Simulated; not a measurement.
# LaNiC₂: crystal structure

LaNiC₂ in the orthorhombic space group Amm2; a = 3.949 Å, b = 4.521 Å and c = 6.046 Å. This is the relaxed structure, by PBEsol.

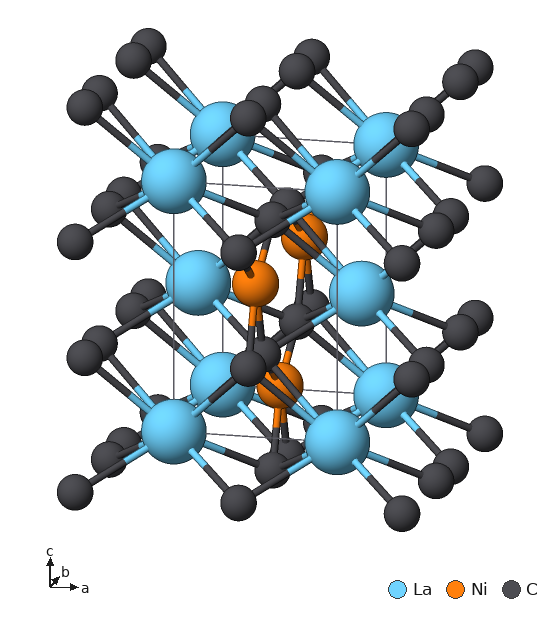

Thin lines mark the conventional cell. Atoms beyond the cell are drawn where they complete the neighbours of those inside.

## Exercises

1. How many C atoms surround each La, and how far away?
2. How many C atoms surround each Ni, and how far away?
3. And seen from C: to which atoms is it bound?

## Answers

1. Eight C, 2.77–2.80 Å away.
2. Four C, 1.95–1.99 Å away.
3. To one C, four La and two Ni.

Run time: 13 min on 4 threads of Arm Neoverse V2, shared host (cell relaxation, PBEsol, spin-orbit, LaNiC2, 4 atoms, k-mesh 14×14×14, cutoff 600 eV).
